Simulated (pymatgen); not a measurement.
# Diffraction lines of MnGa₄

MnGa₄ is cubic, space group Im3̄m (No. 229). What is shown is a simulation from the crystal structure: Mo Kα radiation (0.7107 Å), from 1° to 55°, kinematic theory, B factors of 1.3 to 1.5 Å². Lines under 0.5 % of the strongest are left out. Each line is drawn as a peak 0.22° wide.

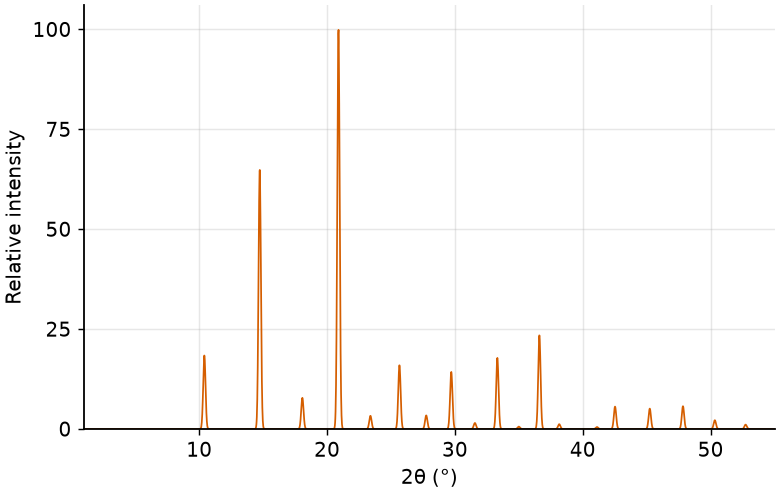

**Which spacing of lattice planes gives the strongest line?** d = λ / (2 sin θ) = 0.7107 / (2 × sin 10.445°) = 1.960 Å; the planes are (220).

**Where would the line at 14.73° stand with Cu Kα radiation (1.54184 Å)?** The spacing stays at 2.772 Å, so sin θ = 1.54184 / (2 × 2.772) = 0.2781 and 2θ = 32.3°.

**The line at 14.73° is (200). How long is the edge of the cubic cell?** a = d√4 = 2.772 × 2.000 = 5.54 Å.

Measured cost: 1.5 s on 1 thread of Arm Neoverse V1, shared host (pymatgen, X-ray powder pattern, MnGa4).
